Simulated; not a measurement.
# AlFe3 (Pm-3m): relaxation for a chemical potential

A reference phase for chemical potentials: AlFe3 (Pm-3m).

Calculated with an electronic-structure code; plane-wave PAW DFT, r2SCAN; relaxation of a reference phase for chemical potentials; PAW set soft_1.

## 1. The starting structure

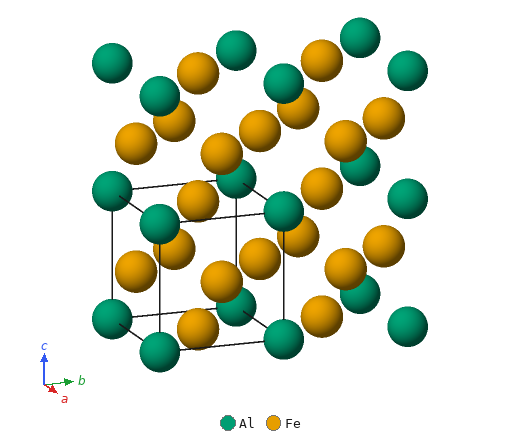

Start, viewed slightly off an axis; aluminium teal, iron orange. 1×2×2 cells are drawn. Some periodic images of atoms are drawn too.

## 2. Reference phase

Lattice and positions are set free, within the symmetry that the program keeps.

r2scan/input.yaml

```yaml
crystal:
  lattice:
    - [3.6392911, 0.0, 0.0]
    - [0.0, 3.6392911, 0.0]
    - [0.0, 0.0, 3.6392911]
  atoms:
    - { symbol: Al, position: [0.0, 0.0, 0.0] }
    - { symbol: Fe, position: [0.0, 0.5, 0.5], spin: 4.0 }
    - { symbol: Fe, position: [0.5, 0.0, 0.5], spin: 4.0 }
    - { symbol: Fe, position: [0.5, 0.5, 0.0], spin: 4.0 }
magnetization:
  spin_polarized: true
basis:
  ecutwfc: 500
  xc_grid: 2
hamiltonian:
  xc: r2scan
  pseudopotentials: { kind: paw, paw: { folder: soft_1 } }
kpoints:
  mp_grid: { grid: [11, 11, 11] }
scf:
  occupations: { method: fermi_dirac, width: 0.05 }
  max_iter: 150
output:
  forces: true
  stress: true
relax:
  f_tol: 0.01
  max_steps: 60
  cell: {}
checkpoint:
  write: "../r2scan.run"
  compress: false
  write_wavefunctions: false
  write_every: 100000
```

Run with:

```bash
$ dft run input.yaml --threads 4 --pin off --max-ram 6594MiB --backend cpu --events-out ev --progress --plain --runs-dir out
```

Numbers of over 12 decimals in the logs are rounded to 6 here.

Output:

```text
[... repeated set-up lines and file paths are left out, and long positions are rounded to six places ...]
Engine: dft, aarch64-unknown-linux-gnu
Pseudopotentials: kind: paw
Pseudopotential: Al, paw, valence charge 3, recommended cutoff 500 eV (meta_gga), soft_1/Al.paw
Pseudopotential: Fe, paw, valence charge 16, recommended cutoff 500 eV (meta_gga), soft_1/Fe.paw
Functional definition: r2SCAN
  parameter k0 = 0.174
  parameter k1 = 0.065
  parameter a1 = 4.9479
  exchange = r2scan_x(k0 = k0, k1 = k1, a1 = a1)
  correlation = r2scan_c
Crystal: 4 atoms, lattice volume = 48.200 Å³
Basis set: ecut = 500 eV, 1237 PW (Γ), exchange–correlation on 54×54×54 points (8 copies of the dense FFT grid, shifted against one another)
Bands: 38, of which v1, the nominal top of the filled ones, is band 26 counted from 1 (25 counted from 0)
Symmetry: 48 space group operations
Space group: Pm-3m (ITA 221), of the structure as read, at distance tolerance 3.6e-5 Å
Magnetic group: BNS 221.92 (UNI 1594), of the structure as read, at distance tolerance 3.6e-5 Å
k-points: 56 of 1331
Non-local potential: Al, projectors of the file, l = 0: 2, l = 1: 2, l = 2: 1
Non-local potential: Fe, projectors of the file, l = 0: 3, l = 1: 2, l = 2: 3, l = 3: 1
PAW form: soft (Blöchl's): semilocal exchange-correlation on the pseudo side does not see the compensation charge
PAW frozen core: Al, regenerated for the run's functional (the file was generated under x = pbe(κ = 0.804, μ = 0.219515), c = pbe(β = 0.066725))
PAW frozen core: Fe, regenerated for the run's functional (the file was generated under x = pbe(κ = 0.804, μ = 0.219515), c = pbe(β = 0.066725))
PAW one-centre angular grid: Al, 302 points (default); XC on 160 Gauss nodes
PAW one-centre angular grid: Fe, 590 points (default); XC on 160 Gauss nodes
Initial density: superposition of atomic densities (chi_scale 0.1, normalization cell)
Starting moments: Σ|m| = 12 μB on 3 of 4 sites
Initial wavefunctions: pseudopotential atomic-orbital guess
Functional: x = r2scan, c = r2scan; τ floored in thin density (d = 2e-4 eV/Å³)
SCF iter   1: F=—  HF=-13996.094061 eV  |F-HF|=—  |Δ(HF+E_count)|=         —  Δρ=7.53e-2 (↑7.53e-2 ↓3.85e-2)  dr2=2.76e0  dr2_τ=3.85e-2  dr2_m=7.60e-1  M=9.308 μB ∫|m|=9.985 μB  β_m=1.00  ethr=3.10e-3  ⟨swp⟩=6.8  Hψ=16717  notcnv=0
Mixer restart at iter 1: flushing history
preconditioner: auto → Kerker (q_TF=auto, 2.754 Å⁻¹)  [metal: Δε(μ)=0.004 eV  Ē_g=10.039 eV  σ=0.050 eV  W_gap=0.02  n_scr=18 (ndim 8)  ℏωp=27.8 eV  f_vac=0.000  D(μ)=2.29/eV (n_scr^D=18)]
spin=Collinear: Kerker preconditioning applied to the charge; magnetization (m = ρ↑ − ρ↓) channel mixes plain (no charge-response kernel on spin).
SCF iter   2: F=—  HF=-13996.230588 eV  |F-HF|=—  |Δ(HF+E_count)|=   1.37e-1  Δρ=2.00e-2 (↑1.65e-2 ↓2.00e-2)  dr2=4.24e-1  dr2_τ=6.38e-3  dr2_m=2.09e-2  M=8.740 μB ∫|m|=9.909 μB  β_m=1.00  ethr=3.10e-3  ⟨swp⟩=2.6  Hψ=8203  notcnv=0  defer=317  κ⁻¹=1.0e0(r=1)
SCF iter   3: F=—  HF=-13997.033517 eV  |F-HF|=—  |Δ(HF+E_count)|=   8.03e-1  Δρ=1.48e-2 (↑1.18e-2 ↓1.48e-2)  dr2=1.78e-1  dr2_τ=1.58e-3  dr2_m=3.14e-2  M=8.302 μB ∫|m|=9.674 μB  β_m=1.00  ethr=8.31e-4  ⟨swp⟩=2.0  Hψ=5474  notcnv=0  defer=317  κ⁻¹=8.0e-2(r=2)
SCF iter   4: F=—  HF=-13998.025596 eV  |F-HF|=—  |Δ(HF+E_count)|=         —  Δρ=5.60e-2 (↑5.60e-2 ↓3.26e-2)  dr2=4.20e-1  dr2_τ=1.21e-2  dr2_m=8.05e-1  M=7.304 μB ∫|m|=8.544 μB  β_m=1.00  ethr=3.49e-4  ⟨swp⟩=2.0  Hψ=5360  notcnv=0  defer=318
Mixer restart at iter 4: flushing history
SCF iter   5: F=—  HF=-13998.934559 eV  |F-HF|=—  |Δ(HF+E_count)|=   9.09e-1  Δρ=4.13e-2 (↑4.13e-2 ↓3.63e-2)  dr2=2.34e0  dr2_τ=5.83e-3  dr2_m=4.27e-3  M=7.355 μB ∫|m|=8.513 μB  β_m=1.00  ethr=9.80e-5  ⟨swp⟩=3.1  Hψ=9519  notcnv=0  defer=318
SCF iter   6: F=—  HF=-13998.770804 eV  |F-HF|=—  |Δ(HF+E_count)|=   1.64e-1  Δρ=2.08e-2 (↑1.01e-2 ↓2.08e-2)  dr2=5.17e-1  dr2_τ=7.70e-3  dr2_m=1.48e-2  M=7.283 μB ∫|m|=8.377 μB  β_m=1.00  ethr=9.80e-5  ⟨swp⟩=3.0  Hψ=10003  notcnv=0  defer=337  κ⁻¹=1.0e0(r=1)
SCF iter   7: F=—  HF=-13998.817855 eV  |F-HF|=—  |Δ(HF+E_count)|=   4.71e-2  Δρ=5.98e-3 (↑5.98e-3 ↓5.39e-3)  dr2=1.20e-1  dr2_τ=1.19e-4  dr2_m=8.73e-5  M=7.235 μB ∫|m|=8.304 μB  β_m=1.00  ethr=9.80e-5  ⟨swp⟩=3.0  Hψ=9173  notcnv=0  defer=336  κ⁻¹=5.5e-2(r=2)
SCF iter   8: F=—  HF=-13998.811471 eV  |F-HF|=—  |Δ(HF+E_count)|=   6.38e-3  Δρ=3.95e-3 (↑3.95e-3 ↓3.72e-3)  dr2=5.31e-2  dr2_τ=1.73e-4  dr2_m=3.27e-4  M=7.217 μB ∫|m|=8.287 μB  β_m=1.00  ethr=9.80e-5  ⟨swp⟩=2.2  Hψ=6143  notcnv=0  defer=335  κ⁻¹=2.9e-3(r=3)
SCF iter   9: F=—  HF=-13998.764544 eV  |F-HF|=—  |Δ(HF+E_count)|=   4.69e-2  Δρ=3.27e-3 (↑3.27e-3 ↓2.80e-3)  dr2=1.17e-2  dr2_τ=5.46e-5  dr2_m=5.69e-5  M=7.181 μB ∫|m|=8.264 μB  β_m=1.00  ethr=9.80e-5  ⟨swp⟩=3.3  Hψ=8163  notcnv=0  defer=335  κ⁻¹=1.7e-4(r=4)
SCF iter  10: F=—  HF=-13998.786453 eV  |F-HF|=—  |Δ(HF+E_count)|=   2.19e-2  Δρ=2.59e-3 (↑2.59e-3 ↓2.16e-3)  dr2=8.49e-3  dr2_τ=2.91e-5  dr2_m=2.57e-5  M=7.193 μB ∫|m|=8.278 μB  β_m=1.00  ethr=2.30e-5  ⟨swp⟩=2.5  Hψ=7569  notcnv=0  defer=331  κ⁻¹=4.8e-5(r=5)
SCF iter  11: F=—  HF=-13998.797341 eV  |F-HF|=—  |Δ(HF+E_count)|=   1.09e-2  Δρ=1.05e-3 (↑1.05e-3 ↓8.02e-4)  dr2=1.39e-3  dr2_τ=7.03e-6  dr2_m=1.49e-5  M=7.209 μB ∫|m|=8.299 μB  β_m=1.00  ethr=1.66e-5  ⟨swp⟩=2.2  Hψ=6811  notcnv=0  defer=332  κ⁻¹=1.3e-5(r=6)
SCF iter  12: F=—  HF=-13998.796373 eV  |F-HF|=—  |Δ(HF+E_count)|=   9.68e-4  Δρ=6.11e-4 (↑6.11e-4 ↓4.27e-4)  dr2=2.59e-4  dr2_τ=3.97e-6  dr2_m=6.54e-6  M=7.219 μB ∫|m|=8.314 μB  β_m=1.00  ethr=2.72e-6  ⟨swp⟩=2.0  Hψ=6951  notcnv=0  defer=332  κ⁻¹=4.1e-6(r=7)
SCF iter  13: F=—  HF=-13998.797424 eV  |F-HF|=—  |Δ(HF+E_count)|=   1.05e-3  Δρ=2.84e-4 (↑2.84e-4 ↓1.87e-4)  dr2=6.95e-5  dr2_τ=1.90e-7  dr2_m=1.29e-6  M=7.215 μB ∫|m|=8.308 μB  β_m=1.00  ethr=5.08e-7  ⟨swp⟩=2.0  Hψ=7074  notcnv=0  defer=332  κ⁻¹=1.8e-6(r=8)
SCF iter  14: F=—  HF=-13998.797413 eV  |F-HF|=—  |Δ(HF+E_count)|=   1.11e-5  Δρ=1.16e-4 (↑1.16e-4 ↓6.00e-5)  dr2=9.21e-6  dr2_τ=5.49e-8  dr2_m=4.11e-7  M=7.214 μB ∫|m|=8.306 μB  β_m=1.00  ethr=1.36e-7  ⟨swp⟩=1.6  Hψ=5157  notcnv=0  defer=332  κ⁻¹=8.9e-7(r=8)
SCF iter  15: F=—  HF=-13998.797386 eV  |F-HF|=—  |Δ(HF+E_count)|=   2.72e-5  Δρ=3.74e-5 (↑2.19e-5 ↓3.74e-5)  dr2=8.35e-7  dr2_τ=7.54e-9  dr2_m=5.89e-8  M=7.214 μB ∫|m|=8.306 μB  β_m=1.00  ethr=1.81e-8  ⟨swp⟩=2.0  Hψ=6424  notcnv=0  defer=332  κ⁻¹=5.2e-7(r=8)
SCF iter  16: F=—  HF=-13998.797407 eV  |F-HF|=—  |Δ(HF+E_count)|=   2.09e-5  Δρ=1.72e-5 (↑1.72e-5 ↓1.41e-5)  dr2=2.89e-7  dr2_τ=2.42e-9  dr2_m=6.06e-9  M=7.214 μB ∫|m|=8.307 μB  β_m=1.00  ethr=1.64e-9  ⟨swp⟩=2.2  Hψ=7195  notcnv=0  defer=332  κ⁻¹=2.1e-7(r=8)
SCF iter  17: F=—  HF=-13998.797406 eV  |F-HF|=—  |Δ(HF+E_count)|=   3.69e-7  Δρ=7.04e-6 (↑6.49e-6 ↓7.04e-6)  dr2=2.56e-8  dr2_τ=1.06e-9  dr2_m=7.36e-10  M=7.214 μB ∫|m|=8.307 μB  β_m=1.00  ethr=5.66e-10  ⟨swp⟩=2.3  Hψ=6468  notcnv=0  defer=332  κ⁻¹=5.2e-7(r=8)
SCF iter  18: F=-13998.797407 eV  HF=-13998.797407 eV  |F-HF|=2.64e-8  |Δ(HF+E_count)|=   4.68e-7  Δρ=3.70e-6 (↑2.12e-6 ↓3.70e-6)  dr2=4.93e-9  dr2_τ=1.62e-10  dr2_m=2.74e-9  M=7.214 μB ∫|m|=8.307 μB  ethr=5.03e-11  ⟨swp⟩=2.0  Hψ=13818  notcnv=0
SCF 1 converged in 18 iterations: F = -13998.797407 eV  dr2 = 4.93e-9
  greatest PAW one-centre occupation: 1.002 electrons in one spin orbital (limit 2), on the Fe atom at site 2 (counted from 0), in its partial waves of l = 1
relax step   1: F+E_penalty+E_count = -13998.79740678 eV  Δ(F+E_penalty+E_count) = +0.000e0 eV  max|allowed force component| = 6.247e-29 eV/Å  Δτ_max = 0.0000 Å  P = +0.612 GPa  Ω = 48.200 Å³  (18 SCF iters, dr2 threshold 1.00e-7 eV, accepted)
[... the SCF cycles and remarks between the steps are left out from here to the last step ...]
relax step   2: F+E_penalty+E_count = -13998.79760027 eV  Δ(F+E_penalty+E_count) = -1.935e-4 eV  max|allowed force component| = 7.938e-30 eV/Å  Δτ_max = 0.0000 Å  P = +0.209 GPa  Ω = 48.314 Å³  energy of the carried Pulay correction = -9.772e-5 eV  (9 SCF iters, dr2 threshold 4.00e-7 eV, accepted)
relax step   3: F+E_penalty+E_count = -13998.79758880 eV  Δ(F+E_penalty+E_count) = +1.147e-5 eV  max|allowed force component| = 1.234e-29 eV/Å  Δτ_max = 0.0000 Å  P = +0.003 GPa  Ω = 48.373 Å³  energy of the carried Pulay correction = -1.484e-4 eV  (9 SCF iters, dr2 threshold 1.09e-7 eV, accepted)
Initial wavefunctions: pseudopotential atomic-orbital guess (no wavefunctions were taken with the density)
iter 1 solved again at ethr=1.41e-8 eV; its pass at ethr=3.10e-3 eV (dr2=7.20e-6 eV) is discarded
SCF iter   1: F=—  HF=-13998.797761 eV  |F-HF|=—  |Δ(HF+E_count)|=         —  Δρ=3.50e-5 (↑3.50e-5 ↓2.77e-5)  dr2=1.25e-6  dr2_τ=7.15e-9  dr2_m=1.05e-8  M=7.224 μB ∫|m|=8.324 μB  β_m=1.00  ethr=1.41e-8  ⟨swp⟩=3.8  Hψ=30064  notcnv=0
SCF iter   2: F=—  HF=-13998.797760 eV  |F-HF|=—  |Δ(HF+E_count)|=   8.51e-7  Δρ=2.20e-5 (↑2.20e-5 ↓7.79e-6)  dr2=2.91e-7  dr2_τ=7.10e-9  dr2_m=2.52e-8  M=7.224 μB ∫|m|=8.324 μB  β_m=1.00  ethr=2.46e-9  ⟨swp⟩=2.0  Hψ=5765  notcnv=0  κ⁻¹=1.0e0(r=1)
SCF iter   3: F=—  HF=-13998.797760 eV  |F-HF|=—  |Δ(HF+E_count)|=   4.74e-8  Δρ=5.55e-6 (↑4.71e-6 ↓5.55e-6)  dr2=3.60e-8  dr2_τ=6.17e-10  dr2_m=3.16e-10  M=7.224 μB ∫|m|=8.324 μB  β_m=1.00  ethr=5.71e-10  ⟨swp⟩=2.5  Hψ=6231  notcnv=0  κ⁻¹=5.3e-3(r=2)
SCF iter   4: F=—  HF=-13998.797760 eV  |F-HF|=—  |Δ(HF+E_count)|=   1.03e-8  Δρ=2.95e-6 (↑1.93e-6 ↓2.95e-6)  dr2=6.98e-9  dr2_τ=3.36e-10  dr2_m=2.38e-10  M=7.224 μB ∫|m|=8.324 μB  β_m=1.00  ethr=7.07e-11  ⟨swp⟩=2.5  Hψ=6128  notcnv=0  κ⁻¹=5.7e-5(r=3)
SCF iter   5: F=—  HF=-13998.797760 eV  |F-HF|=—  |Δ(HF+E_count)|=   4.50e-8  Δρ=2.22e-6 (↑2.22e-6 ↓1.08e-6)  dr2=1.82e-9  dr2_τ=4.71e-11  dr2_m=1.94e-10  M=7.224 μB ∫|m|=8.325 μB  β_m=1.00  ethr=1.37e-11  ⟨swp⟩=2.0  Hψ=7153  notcnv=0  κ⁻¹=1.1e-5(r=4)
SCF iter   6: F=—  HF=-13998.797760 eV  |F-HF|=—  |Δ(HF+E_count)|=   9.99e-9  Δρ=8.63e-7 (↑8.63e-7 ↓6.21e-7)  dr2=3.54e-10  dr2_τ=1.10e-11  dr2_m=1.85e-11  M=7.224 μB ∫|m|=8.325 μB  β_m=1.00  ethr=3.56e-12  ⟨swp⟩=2.4  Hψ=5825  notcnv=0  κ⁻¹=8.1e-6(r=5)
SCF iter   7: F=—  HF=-13998.797760 eV  |F-HF|=—  |Δ(HF+E_count)|=   7.77e-9  Δρ=9.24e-7 (↑7.30e-7 ↓9.24e-7)  dr2=1.24e-9  dr2_τ=1.20e-12  dr2_m=6.09e-12  M=7.224 μB ∫|m|=8.325 μB  β_m=1.00  ethr=1.00e-12  ⟨swp⟩=2.0  Hψ=6944  notcnv=0  κ⁻¹=8.9e-7(r=6)
SCF iter   8: F=—  HF=-13998.797760 eV  |F-HF|=—  |Δ(HF+E_count)|=   4.78e-9  Δρ=5.09e-7 (↑5.09e-7 ↓4.76e-7)  dr2=3.58e-10  dr2_τ=6.44e-13  dr2_m=9.24e-13  M=7.224 μB ∫|m|=8.325 μB  β_m=1.00  ethr=1.00e-12  ⟨swp⟩=2.0  Hψ=6967  notcnv=0  κ⁻¹=5.8e-7(r=7)
SCF iter   9: F=—  HF=-13998.797760 eV  |F-HF|=—  |Δ(HF+E_count)|=  6.73e-10  Δρ=6.89e-8 (↑6.89e-8 ↓3.66e-8)  dr2=2.08e-12  dr2_τ=2.20e-14  dr2_m=2.76e-13  M=7.224 μB ∫|m|=8.325 μB  β_m=1.00  ethr=1.00e-12  ⟨swp⟩=2.5  Hψ=6893  notcnv=0  κ⁻¹=1.9e-7(r=8)
SCF iter  10: F=—  HF=-13998.797760 eV  |F-HF|=—  |Δ(HF+E_count)|=  7.64e-11  Δρ=2.63e-8 (↑1.97e-8 ↓2.63e-8)  dr2=2.78e-13  dr2_τ=1.05e-14  dr2_m=1.14e-13  M=7.224 μB ∫|m|=8.325 μB  β_m=1.00  ethr=1.00e-12  ⟨swp⟩=1.0  Hψ=4256  notcnv=0  κ⁻¹=3.3e-7(r=8)
SCF iter  11: F=-13998.797760 eV  HF=-13998.797760 eV  |F-HF|=7.28e-12  |Δ(HF+E_count)|=  2.91e-11  Δρ=9.64e-8 (↑6.26e-8 ↓9.64e-8)  dr2=1.17e-11  dr2_τ=3.71e-14  dr2_m=1.52e-13  M=7.224 μB ∫|m|=8.325 μB  ethr=1.00e-12  ⟨swp⟩=2.3  Hψ=11924  notcnv=0
SCF 4 converged in 11 iterations: F = -13998.797760 eV  dr2 = 1.17e-11
relax step   4: F+E_penalty+E_count = -13998.79775996 eV  Δ(F+E_penalty+E_count) = -1.712e-4 eV  max|allowed force component| = 2.189e-29 eV/Å  Δτ_max = 0.0000 Å  P = +0.007 GPa  Ω = 48.373 Å³  stress off target by 6.89e-3 GPa  SCF on the basis re-selected at this cell (its energy is not comparable with the rows above)  (11 SCF iters)
basis re-selected at this cell: Δ(F+E_penalty+E_count) = -1.712e-4 eV, ΔP = +0.004 GPa vs the last step (what re-selecting the basis moved, of the pressure what is left beyond the Pulay correction that the steps carried, after the strain that the cell walked [...]
SCF converged after 11 iterations
Stability not checked: this state was not tested for a lower state beside it, because the mixer in use, unlike msr1, does not test its closes by its own steps (another_mixer; see scf.mixing.algorithm and scf.lower_state_search)
Magnetization: 7.2240 μB (29.1120 up, 21.8880 down)
Absolute magnetization: 8.3252 μB (∫|ρ↑−ρ↓|, with the PAW one-centre terms)
Spin contamination: 0.3263 ħ² per cell (⟨S²⟩ above its minimum at these occupations)
Per-site moments (μB) at R_I (Å): [(-0.173742, 1.062781), (2.580055, 1.062781), (2.580055, 1.062781), [... 1 left out ...]
Free energy (F): -13998.797760 eV
Harris-Foulkes:  -13998.797760 eV  (|F-HF|=7.28e-12)
Internal energy: -13998.784792 eV  (E = F + TS)
E sigma→0 (E₀):  -13998.791276 eV
Entropy (-TS):   -0.012968 eV (-3.242 meV/atom)
Fermi energy:    15.797314 eV
--- Per-component energies (eV) ---
  E_band       = -812.259690
  E_kinetic    = 1014.662789
  E_local      = -7666.207197  (includes V_loc(G=0)·N_el)
  E_nonlocal   = 887.669470
  E_hartree    = 3233.212624
  E_xc         = -352.869801
  E_vxc        = -503.150996  (∫ρ·V_xc dr)
  E_paw        = -4658.533766  (= ΣΔE_a)
  E_vpaw       = -1046.801595  (= ΣTr[D̂ρ^β])
  E_aug_tail   = -0.003408  (compensation charges beyond the density's cutoff)
  E_vtau       = 35.145612  (kinetic-family band-sum trace: ∫τ·v_τ [+ j·A + Jᵃ·Aᵃ] dr)
  E_ewald      = -6455.786972
  E_core_change = -0.928530  (= ΣΔE_core)
  E_smearing   = -0.012968  (= −TS)
  E_closure    = -0.000000  (closes the sum)
  Σ components = -13998.797760   (vs F -13998.797760, Δ=0.00e0)
--- Forces (eV/Å), atoms counted from 1 ---
  atom   1  Al     0.00000000     0.00000000     0.00000000
  atom   2  Fe     0.00000000     0.00000000     0.00000000
  atom   3  Fe    -0.00000000    -0.00000000    -0.00000000
  atom   4  Fe     0.00000000    -0.00000000    -0.00000000
  max |Σ_I F_I| component: 1.34e-29 eV/Å
--- Stress (GPa, compression-positive) ---
        0.006894      -0.000000      -0.000000
       -0.000000       0.006894      -0.000000
       -0.000000      -0.000000       0.006894
  P = ⅓ Tr σ = 0.0069 GPa (0.069 kbar)
--- Relaxed structure (3 steps of the walk, 3 accepted, 1 SCFs on fresh bases) ---
  F+E_penalty+E_count = -13998.79775996 eV   max|allowed force component| = 2.189e-29 eV/Å   (the final SCF, on the basis selected at the relaxed cell)
  cell:  # Å, volume = 48.3732 Å³
    - [3.643636, 0, 0]
    - [0, 3.643636, 0.0]
    - [0, 0.0, 3.643636]
  atoms:
    - { symbol: Al, position: [0, 0, 0] }
    - { symbol: Fe, position: [0, 0.5, 0.5] }
    - { symbol: Fe, position: [0.5, 0, 0.5] }
    - { symbol: Fe, position: [0.5, 0.5, 0] }
```

The job ended after 41 s (4 threads of Arm Neoverse V1, shared host; peak memory 0.52 GiB).

The steps of the relaxation:

| step | energy less that of the first step (eV) | largest force component (eV/Å) | pressure (GPa) | volume (Å³) |
| --- | --- | --- | --- | --- |
| 1 | 0.0000 | 0.0000 | 0.61 | 48.20 |
| 2 | -0.0002 | 0.0000 | 0.21 | 48.31 |
| 3 | -0.0002 | 0.0000 | 0.00 | 48.37 |
| 4* | -0.0004 | 0.0000 | 0.01 | 48.37 |

Relaxation steps marked * repeat the geometry before them on a plane-wave basis chosen anew for their cell, so energy and pressure can jump there.

The run keeps the 48 symmetry operations that it works with, so distortions that break them were not tested.

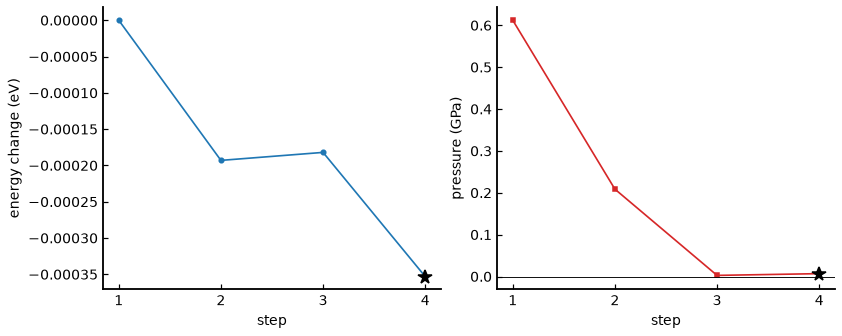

Energy and pressure along the relaxation. Stars mark steps on a basis chosen anew.

| conventional cell, symmetrised | before | after | change |
| --- | --- | --- | --- |
| a (Å) | 3.639 | 3.644 | +0.1 % |
| b (Å) | 3.639 | 3.644 | +0.1 % |
| c (Å) | 3.639 | 3.644 | +0.1 % |
| volume (Å³/atom) | 12.05 | 12.09 | +0.4 % |

Final coordinates:

```
Al Fe
1.0
     3.64364    0.00000    0.00000
     0.00000    3.64364    0.00000
     0.00000    0.00000    3.64364
Al Fe
1 3
Direct
  0.00000 0.00000 0.00000
  0.00000 0.50000 0.50000
  0.50000 0.00000 0.50000
  0.50000 0.50000 0.00000
```

Numbers from this step:

| Quantity | Value |
| --- | --- |
| total moment | 7.224 μB |
| integral of the absolute spin density | 8.325 μB |
| site moments | -0.1737, 2.580, 2.580, 2.580 μB |
| spin contamination | 0.3263 |
| energy per atom on the program's zero | -3499.6978 eV |

Site moment by atom:

| atom | site moment (μB) |
| --- | --- |
| Al1 | -0.17 |
| Fe2 | 2.58 |
| Fe3 | 2.58 |
| Fe4 | 2.58 |

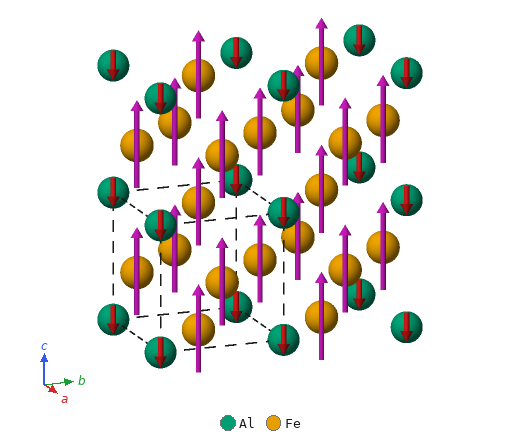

Site moment as arrows, the longest 2.58 μB. Up and down stand for the sign. Arrows give size and sign along the axis of quantisation, drawn up and down the page. Each arrow also spans its atom, so small moments look longer than they are. The two directions have two colours. 1×2×2 cells are drawn. Some periodic images of atoms are drawn too.

## 3. Outcome

```json
{"formation energy from Al (fcc) and Fe (bcc)": "-0.177 eV/atom", "volume per atom, start and end": "12.05 and 12.09 Å³", "cell vectors at the end, lengths": "3.644, 3.644, 3.644 Å", "total moment per atom": "1.81 μB"}
```

What this shows: The cell grew by 0.4 % in volume. The energy per atom is on the program's own zero and has a meaning only in differences between runs alike. One magnetic start was tried, so a lower magnetic order may exist.

[Logs are printed without paths, hosts, clocks, repeated set-up lines and the standing remarks that a program may print on its own settings, such as how far it seeks lower states.]

[Elemental Th, Pa, Ac and Ra were run at their measured lattice, without relaxation.]

[Hosts, paths, dates, database ids (printed as entryN), source tags and the programs' standing remarks are cut or masked in the printed files.]
